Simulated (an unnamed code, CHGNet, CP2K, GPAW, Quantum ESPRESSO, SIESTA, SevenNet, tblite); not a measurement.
# Running void in Rb2H4Pd (98 atoms) with SIESTA

Aim: run void in Rb2H4Pd (98 atoms) in SIESTA and see how near its forces come to a plane-wave reference.

Method: the method is named at each step, in SIESTA 5.4.2.

In doubt: a PseudoDojo file used here is known to give poor structures and forces (steps 2, 3), which bears on pressures, cells, forces and phonons.

## (1) The structure

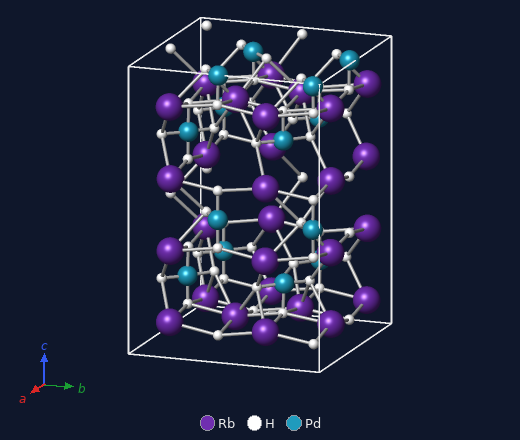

Start, viewed slightly off an axis; rubidium purple, hydrogen white, palladium blue. Bonds to atoms that aren't drawn are left out.

The cell holds 98 atoms: 28 Rb, 56 H and 14 Pd. Cell: a = 11.654 Å, b = 11.654 Å, c = 16.990 Å, α = 90.0°, β = 90.0°, γ = 90.0°. It derives from Rb2H4Pd (P4_2/mnm (measured, COD)), repeated 2×2×2. P4_2/mnm (COD entry) Rb2H4Pd (cell 5.827, 5.827, 8.495, 90, 90, 90), 2 x 2 x 2 conventional cells, the 4 Rb, 8 H, 2 Pd nearest the centre removed; not relaxed, displaced by a Gaussian of 0.02 Å. Then every atom was moved at random, 0.02 Å r.m.s. a Cartesian component (hydrogen 0.6 of that). Nearest the centre at fractional (0.520, 0.540, 0.507): Rb44 at 3.77 Å, Rb31 at 3.90 Å, Rb68 at 3.92 Å, Rb55 at 4.05 Å, H73 at 4.66 Å, H48 at 4.73 Å, H37 at 4.81 Å, H74 at 4.91 Å.

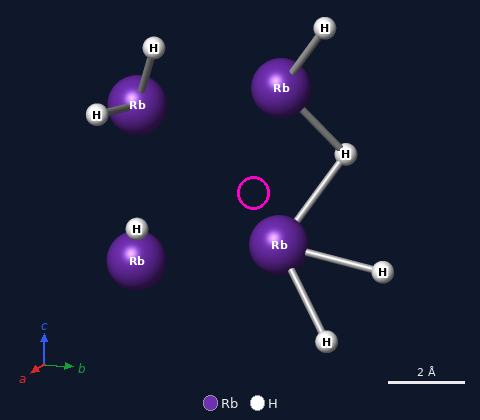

The atoms within 5 Å of the centre. A ring marks the centre wherever it is empty. Bonds to atoms that aren't drawn are left out.

The yardstick, on the same geometry:

* method: Kohn-Sham DFT, PBE, SSSP efficiency 1.3.0 pseudopotentials, plane waves (Quantum ESPRESSO 7.5); sssp-pbe-1.3.0-efficiency, cutoffs 45/360 Ry, Γ point
* r.m.s. force component: 0.3605 eV/Å
* longest force: 2.036 eV/Å
* pressure: 0.0007 GPa
* time: 6.1 min on 4 MPI ranks of Arm Neoverse V2, shared host
* CPU time: 25 min

## (2) PBE, DZP, shift 0.01 Ry, mesh 300 Ry

Method: Kohn-Sham DFT, PBE, PseudoDojo 0.4.1 norm-conserving pseudopotentials (converted to PSML), numerical atomic orbitals (DZP), diagonalisation.

The .psml files are PseudoDojo norm-conserving potentials that we converted to this format, checked against plane waves on the same files for H, C, O, Si, Ge and Ca alone.

Contents of input.fdf:

```
SystemLabel cell
NumberOfAtoms 98
NumberOfSpecies 3
%block ChemicalSpeciesLabel
  1 37 Rb
  2 1 H
  3 46 Pd
%endblock ChemicalSpeciesLabel
LatticeConstant 1.0 Ang
%block LatticeVectors
  11.65400 0.00000 0.00000
  0.00000 11.65400 0.00000
  0.00000 0.00000 16.99000
%endblock LatticeVectors
PAO.BasisSize DZP
PAO.EnergyShift 0.01 Ry
XC.Functional GGA
XC.Authors PBE
MeshCutoff 300 Ry
%block kgrid_Monkhorst_Pack
  1 0 0 0.0
  0 1 0 0.0
  0 0 1 0.0
%endblock kgrid_Monkhorst_Pack
SolutionMethod diagon
OccupationFunction FD
ElectronicTemperature 580 K
SCF.Mixer.Method Pulay
SCF.Mixer.Weight 0.05
SCF.Mixer.History 8
SCF.Mix Hamiltonian
MaxSCFIterations 300
SCF.DM.Tolerance 1e-04
SCF.H.Tolerance 1.0e-3 eV
WriteForces T
Write.HirshfeldPop T
Write.VoronoiPop T
Write.DM F
Write.H F
XML.Write F
AtomicCoordinatesFormat Fractional
%block AtomicCoordinatesAndAtomicSpecies
  0.00074 0.24807 0.12778 1
  0.00180 0.25173 0.37561 1
  0.25216 0.99717 0.12575 1
  0.24938 0.00019 0.37471 1
  0.09791 0.10130 0.99647 2
  0.40160 0.39769 0.00031 2
  0.14830 0.35497 0.25006 2
  0.35064 0.14901 0.25095 2
  0.99915 0.00149 0.09948 2
  0.25342 0.24939 0.34700 2
  0.25133 0.24860 0.15115 2
  0.99794 0.00010 0.40023 2
  0.99851 0.99783 0.99603 3
  0.25092 0.24722 0.24904 3
  0.99980 0.25179 0.62605 1
  0.00030 0.24647 0.87609 1
  0.25098 0.99525 0.62492 1
  0.24961 0.00083 0.87710 1
  0.09755 0.10193 0.50016 2
  0.14681 0.34950 0.75297 2
  0.35137 0.15160 0.74741 2
  0.99831 0.00001 0.60027 2
  0.24739 0.25011 0.84879 2
  0.25098 0.24849 0.65262 2
  0.99952 0.00141 0.90249 2
  0.00358 0.99859 0.49820 3
  0.25127 0.25175 0.75006 3
  0.99806 0.74948 0.12491 1
  0.00124 0.74890 0.37220 1
  0.25723 0.50001 0.12580 1
  0.24985 0.49933 0.37479 1
  0.10129 0.60256 0.99920 2
  0.39541 0.89465 0.99873 2
  0.14816 0.85076 0.24860 2
  0.35475 0.65364 0.24755 2
  0.00208 0.50244 0.09846 2
  0.25195 0.75057 0.34782 2
  0.25286 0.75042 0.15118 2
  0.99909 0.50002 0.40143 2
  0.99832 0.50174 0.00184 3
  0.24762 0.75295 0.24933 3
  0.00141 0.75174 0.62451 1
  0.00043 0.75274 0.87396 1
  0.25036 0.50451 0.62688 1
  0.25316 0.49781 0.87664 1
  0.09857 0.60350 0.50123 2
  0.14754 0.85351 0.74737 2
  0.34937 0.64742 0.74886 2
  0.99742 0.49925 0.60030 2
  0.25187 0.75069 0.84961 2
  0.99999 0.49865 0.89915 2
  0.99932 0.49937 0.49980 3
  0.25577 0.74996 0.74587 3
  0.50087 0.24804 0.12626 1
  0.49955 0.24956 0.37632 1
  0.74897 0.99793 0.12679 1
[... 38 atom lines left out ...]
  0.85101 0.64430 0.75076 2
  0.75256 0.74888 0.85133 2
  0.50083 0.50066 0.90141 2
  0.75070 0.74844 0.74931 3
%endblock AtomicCoordinatesAndAtomicSpecies
```

The run is started by

```bash
OMP_NUM_THREADS=1 mpirun -np 2 siesta < input.fdf > output.txt
```

The log of the run:

```text
Version         : 5.4.2
reinit: System Name:
reinit: System Label: cell
initatom: Reading input for the pseudopotentials and atomic orbitals ----------
Species number:   1 Atomic number:   37 Label: Rb
Species number:   2 Atomic number:    1 Label: H
Species number:   3 Atomic number:   46 Label: Pd
Ground state valence configuration (from tables):   5s01  5p00  4d00  4f00
Ground state valence configuration (from tables):   1s01  2p00  3d00  4f00
Ground state valence configuration (from tables):   5s01  5p00  4d09  4f00
---- Processing specs for species: Rb
GGA--PBE XC_GGA_X_PBE--XC_GGA_C_PBE pb
Semicore shell(s) with  8 electrons included in the valence for Rb
---- Processing specs for species: H
GGA--PBE XC_GGA_X_PBE--XC_GGA_C_PBE pb
---- Processing specs for species: Pd
GGA--PBE XC_GGA_X_PBE--XC_GGA_C_PBE pb
Semicore shell(s) with  8 electrons included in the valence for Pd
Semicore shell(s): 4s 4p
Fallback to non-perturbative polarization scheme for Rb
Please see the manual if this is not desired in principle
Semicore shell(s): 4s 4p
Fallback to non-perturbative polarization scheme for Pd
Please see the manual if this is not desired in principle
H pseudopotential only contains V_ls up to l=1 -- lmxkb reset.
Pd pseudopotential only contains V_ls up to l=2 -- lmxkb reset.
Using PAO.SplitTailNorm
%block ChemicalSpeciesLabel
    1   37 Rb                      # Species index, atomic number, species label
    2    1 H                       # Species index, atomic number, species label
    3   46 Pd                      # Species index, atomic number, species label
%endblock ChemicalSpeciesLabel
%block PAO.Basis                 # Define Basis set
Rb                    4                    # Species label, number of l-shells
 n=4   0   1                         # n, l, Nzeta
   3.767
   1.000
 n=5   0   2                         # n, l, Nzeta
  10.297      7.969
   1.000      1.000
 n=4   1   1                         # n, l, Nzeta
   4.520
[...]
H                     1                    # Species label, number of l-shells
 n=1   0   2 P   1                   # n, l, Nzeta, Polarization, NzetaPol
   5.233      3.529
[...]
Pd                    5                    # Species label, number of l-shells
[...]
n=5   1   1                         # n, l, Nzeta
   7.504
   1.000
 n=4   2   2                         # n, l, Nzeta
   4.908      3.224
   1.000      1.000
%endblock PAO.Basis
coor:   Atomic-coordinates input format  =     Fractional
siesta: System type = bulk
initatomlists: Number of atoms, orbitals, and projectors:     98   798  1036
siesta: ******************** Simulation parameters ****************************
Total number of electrons:   560.000000
Total ionic charge:   560.000000
 Kpoints in:            1 . Kpoints trimmed:            1
siesta: k-grid: Number of k-points = 1
siesta: k-points from Monkhorst-Pack grid
siesta: k-cutoff (effective) =     5.827 Ang
siesta: k-point supercell and displacements
siesta: k-grid:     1     0     0      0.000
siesta: k-grid:     0     1     0      0.000
siesta: k-grid:     0     0     1      0.000
                     ====================================
                        Single-point calculation
                     ====================================
outcell: Unit cell vectors (Ang):
       11.654000    0.000000    0.000000
        0.000000   11.654000    0.000000
        0.000000    0.000000   16.990000
outcell: Cell vector modules (Ang)   :   11.654000   11.654000   16.990000
outcell: Cell angles (23,13,12) (deg):     90.0000     90.0000     90.0000
outcell: Cell volume (Ang**3)        :   2307.5090
Gamma-point calculation with interaction between periodic images
Some features might not work optimally:
e.g. DM initialization from atomic data
Gamma-point calculation with interaction between periodic images
Some features might not work optimally:
e.g. DM initialization from atomic data
new_DM -- step:     1
Initializing Density Matrix...
Attempting to read DM from file... Failed...
DM filled with atomic data:
InitMesh: MESH = 128 x 128 x 180 = 2949120
InitMesh: Mesh cutoff (required, used) =   300.000   310.213 Ry
stepf: Fermi-Dirac step function
        iscf     Eharris(eV)        E_KS(eV)     FreeEng(eV)     dDmax    Ef(eV) dHmax(eV)
   scf:    1   -72996.082020   -73081.760238   -73081.760238  1.250158 -5.385477 12.209223
   scf:    2   -73090.899362   -73086.424164   -73086.424302  0.023933 -5.245048 11.019667
   scf:    3   -72956.858011   -73061.084912   -73061.142191  1.238560 -4.878171 21.079714
[...]
scf:   10   -71518.037672   -72536.382891   -72536.462101  1.494128 -3.367489147.796140
[...]
scf:   75   -73108.698720   -73108.698741   -73108.808585  0.000093 -4.492736  0.001604
   scf:   76   -73108.698762   -73108.698752   -73108.808585  0.000046 -4.492773  0.000511
SCF Convergence by DM+H criterion
max |DM_out - DM_in|         :     0.0000459937
max |H_out - H_in|      (eV) :     0.0005109557
SCF cycle converged after 76 iterations
Using DM_out to compute the final energy and forces
siesta: E_KS(eV) =           -73108.6988
siesta: E_KS - E_eggbox =    -73108.6988
siesta: Atomic forces (eV/Ang):
     1   -0.017467    0.047541   -0.056644
     2   -0.344866    0.240941   -0.012828
     3   -0.066025   -0.009531   -0.006103
[...]
97    0.020568   -0.042376    0.108932
    98   -0.194967   -0.067941    1.798068
----------------------------------------
   Tot   -0.001302   -0.005871    0.004094
----------------------------------------
   Max    1.966458
   Res    0.383145    sqrt( Sum f_i^2 / 3N )
----------------------------------------
   Max    1.966458    constrained
Stress tensor Voigt[x,y,z,yz,xz,xy] (kbar):       -5.14       -6.90        2.89        0.35       -0.53        0.89
(Free)E + p*V (eV/cell)   -73104.4157
Target enthalpy (eV/cell)   -73108.8086
siesta: Program's energy decomposition (eV):
siesta: Ebs     =    -13137.801519
siesta: Eions   =     92621.194681
siesta: Ena     =     10146.087508
siesta: Ekin    =     23566.924347
siesta: Enl     =      -471.833070
siesta: DEna    =       190.868094
siesta: DUscf   =        33.248619
siesta: Ex      =    -13072.077218
siesta: Ec      =      -880.722352
siesta: Exc     =    -13952.799570
siesta: Eharris =    -73108.698762
siesta: Etot    =    -73108.698752
siesta: FreeEng =    -73108.808585
siesta: Final energy (eV):
siesta:  Band Struct. =  -13137.801519
siesta:       Kinetic =   23566.924347
siesta:       Hartree =   32221.302310
siesta:         Exch. =  -13072.077218
siesta:         Corr. =    -880.722352
siesta:   Exch.-corr. =  -13952.799570
siesta:  Ion-electron =  -89828.480253
siesta:       Ion-ion =  -25115.645586
siesta:         Total =  -73108.698752
siesta:         Fermi =      -4.492773
siesta: Stress tensor (static) (eV/Ang**3):
siesta:    -0.003206    0.000553   -0.000333
siesta:     0.000553   -0.004308    0.000220
siesta:    -0.000333    0.000220    0.001802
siesta: Cell volume =       2307.509015 Ang**3
siesta: Pressure (static):
siesta:                Solid            Molecule  Units
siesta:           0.00002073         -0.00004621  Ry/Bohr**3
siesta:           0.00190372         -0.00424315  eV/Ang**3
siesta:           3.05009365         -6.79828050  kBar
    Orbital volume contribution        =          88.969673 eV
    (Free)E + p_basis*V_orbitals       =      -73019.838911 eV
    (Free)Eharris+ p_basis*V_orbitals  =      -73019.838922 eV
Hirshfeld Atomic Populations:
Atom #   charge [q] valence [e]  Species
     1     0.356186    8.643814  Rb
     2     0.333666    8.666334  Rb
     3     0.353252    8.646748  Rb
[...]
5    -0.157395    1.157395  H
     6    -0.157889    1.157889  H
     7    -0.163612    1.163612  H
[...]
13    -0.064951   18.064951  Pd
    14    -0.067485   18.067485  Pd
[...]
26    -0.066665   18.066665  Pd
[...]
--------------------
 Total    -0.000024
Voronoi Atomic Populations:
Atom #   charge [q] valence [e]  Species
[...]
90     0.209986   17.790014  Pd
    91     0.275693    8.724307  Rb
    92     0.276238    8.723762  Rb
[...]
96    -0.075744    1.075744  H
    97    -0.185229    1.185229  H
    98     0.195220   17.804780  Pd
--------------------
 Total    -0.000023
```

Banners, paths, timers and routine set-up lines are dropped from the logs unmarked, and long logs keep their key lines alone; longer cuts are marked.

Against the reference:

```
r.m.s. force component                  : 0.3831 eV/Å
r.m.s. difference of force components   : 33.8 meV/Å
longest difference of force vectors     : 177.7 meV/Å
force difference over r.m.s. force      : 9.374 %
slope of forces against the reference's : 1.06
correlation of force components         : 0.9977
pressure                                : 0.3051 GPa
pressure difference                     : 0.3044 GPa
```

Length of the force difference by element (eV/Å):

```
element  atoms   mean   most
      H     56  0.033  0.081
     Pd     14  0.099   0.18
     Rb     28  0.049  0.096
```

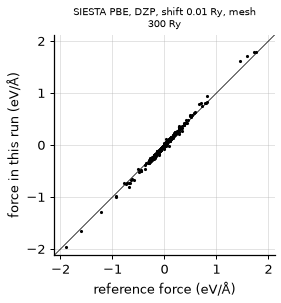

Force components against those of the reference; the line marks equality.

The surroundings of H75, picked at random, nearest first, numbered as they follow in the input and with coordinates relative to it.

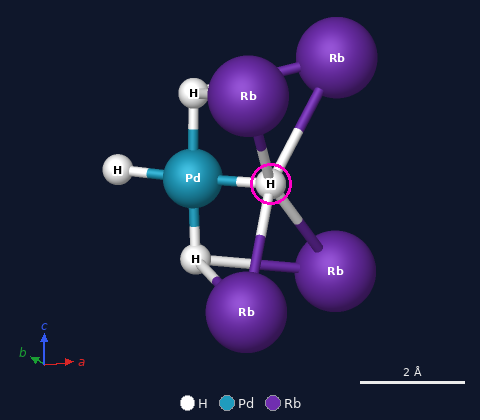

The atoms of the table, within 3.3 Å (arrows a, b, c point along x, y, z); some may hide others; the central atom is ringed.

```
atom      x      y      z  distance (Å)  bonds  Hirshfeld charge (e)     Fx     Fy  Fz (eV/Å)
 H75   0.00   0.00   0.00          0.00      5                 -0.17   0.11  -0.09      -0.07
Pd80  -1.18   1.18  -0.04          1.67      4                 -0.08   0.55  -0.47       0.83
 H78  -1.12   1.18  -1.64          2.31      4                 -0.16  -0.16   0.00      -0.49
 H77  -1.15   1.20   1.64          2.34      5                 -0.18  -0.04  -0.01       0.05
Rb70  -1.15  -1.75  -2.12          2.98      7                  0.34  -0.35   0.15      -0.03
Rb15   1.78   1.21  -2.10          3.00      8                  0.33  -0.31   0.19       0.00
Rb71  -1.12  -1.77   2.16          3.01      8                  0.35  -0.13   0.27      -0.12
Rb16   1.78   1.14   2.15          3.02      8                  0.36  -0.16   0.16      -0.11
 H74  -2.30   2.33  -0.01          3.27      4                 -0.17  -0.49   0.43      -0.12
```

Forces lie 9.4 % from the reference's; the SCF took 76 steps.

## (3) PBEsol, DZP, shift 0.01 Ry, mesh 300 Ry

Method: Kohn-Sham DFT, PBEsol, PseudoDojo 0.4.1 norm-conserving pseudopotentials (converted to PSML), numerical atomic orbitals (DZP), diagonalisation.

The pseudopotential files are exchanged too: the .psml files are now those for PBEsol.

Changes to input.fdf since step 2:

```diff
@@ -17,3 +17,3 @@
 XC.Functional GGA
-XC.Authors PBE
+XC.Authors PBEsol
 MeshCutoff 300 Ry
```

The log of the run:

```text
Version         : 5.4.2
reinit: System Name:
reinit: System Label: cell
initatom: Reading input for the pseudopotentials and atomic orbitals ----------
Species number:   1 Atomic number:   37 Label: Rb
Species number:   2 Atomic number:    1 Label: H
Species number:   3 Atomic number:   46 Label: Pd
Ground state valence configuration (from tables):   5s01  5p00  4d00  4f00
[... lines left out ...]
SCF Convergence by DM+H criterion
[... lines left out ...]
SCF cycle converged after 65 iterations
[... lines left out ...]
   Max    2.132727
[... lines left out ...]
   Max    2.132727    constrained
Stress tensor Voigt[x,y,z,yz,xz,xy] (kbar):        4.83        3.18       14.62        0.38       -0.56        0.68
[... lines left out ...]
siesta: FreeEng =    -72831.943487
[... lines left out ...]
siesta:         Fermi =      -4.574003
[... lines left out ...]
siesta:          -7.54226612        -19.55311487  kBar
[... lines left out ...]
    (Free)Eharris+ p_basis*V_orbitals  =      -72743.425941 eV
Hirshfeld Atomic Populations:
Atom #   charge [q] valence [e]  Species
     1     0.344886    8.655114  Rb
     2     0.321674    8.678326  Rb
     3     0.341506    8.658494  Rb
[...]
5    -0.150475    1.150475  H
     6    -0.151017    1.151017  H
     7    -0.156193    1.156193  H
[...]
13    -0.069110   18.069110  Pd
    14    -0.072398   18.072398  Pd
[...]
26    -0.071979   18.071979  Pd
[...]
--------------------
 Total     0.000008
Voronoi Atomic Populations:
Atom #   charge [q] valence [e]  Species
[...]
90     0.210286   17.789714  Pd
    91     0.270880    8.729120  Rb
    92     0.271391    8.728609  Rb
[...]
96    -0.073843    1.073843  H
    97    -0.184188    1.184188  H
    98     0.195875   17.804125  Pd
--------------------
 Total     0.000008
```

Numbers from this run, and their distance from the reference:

| Item | Value |
| --- | --- |
| r.m.s. force component | 0.4037 eV/Å |
| r.m.s. difference of force components | 60.67 meV/Å |
| longest difference of force vectors | 302.3 meV/Å |
| force difference over r.m.s. force | 16.83 % |
| slope of forces against the reference's | 1.113 |
| correlation of force components | 0.9938 |
| pressure | -0.7543 GPa |
| pressure difference | -0.755 GPa |

Against the first run (9.4 %), the force difference from the reference is 17 %; the model has changed, so this is no error of the program alone.

(Part 1 of 2 ends here.)

[Also dropped from logs without a mark: logging warnings of Python, and SIESTA's first energy breakdown and zero terms.]

[Logs are printed without paths, hosts, clocks, repeated set-up lines and the standing remarks that a program may print on its own settings, such as how far it seeks lower states.]

[Hosts, paths, dates, database ids (printed as entryN), source tags and the programs' standing remarks are cut or masked in the printed files.]
